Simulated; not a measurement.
# SrWO₄: anisotropic transport of holes

Scheelite (SrWO₄), tetragonal, space group I4₁/a (No. 88), with a = 5.391 Å and c = 11.893 Å. The plot compares the c axis with directions perpendicular to it, at 300 K. Bands from the unnamed code (LDA, 10 × 10 × 10 k-points) were interpolated to a fine mesh. Transport follows from them with one relaxation time τ for all states and with bands that stay as they are when carriers are added. The cell is the measured one.

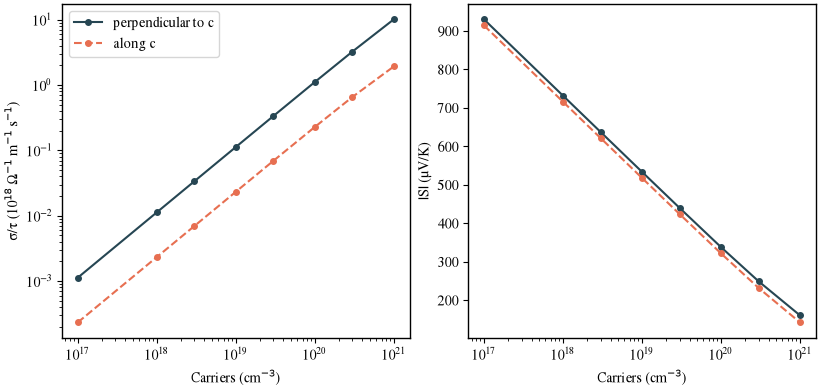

At 10²⁰ holes per cm³ σ/τ is 4.9 times as large perpendicular to c as along it, while |S| differs by 16 µV/K (338 perpendicular to c, 322 along it). That is typical of a band with unequal masses: the masses set the conductivity in each direction, while the Seebeck coefficient depends mainly on where the Fermi level lies. The ratio is that of σ/τ; a relaxation time that depends on direction would change it. A crystal with so wide a gap can hardly be doped like this; the curves show what its bands alone would give. The bands have no spin–orbit coupling, which in a crystal with W shifts and splits the band edges somewhat.

Unless a measurement is named, the values are calculated.

Wall times in the study that this comes from, which may hold more runs than are used here (unnamed code, LDA, SrWO4, 12 atoms, k-mesh 6×6×6, cutoff 420 eV), all on 4 threads of Intel Xeon at 2.50GHz (Skylake/Cascade Lake), shared host:

| run | dense mesh | runs | wall time |
| --- | --- | --- | --- |
| SCF | – | 1 | 22 s |
| SCF, dense-mesh levels and bands, from a saved state | 10×10×10 | 1 | 58 s |
| SCF and states at listed k-points, from a saved state | – | 3 | 19 to 52 s each |

Each time is that of one step. Some steps read the files of earlier runs, which need not all be listed here.
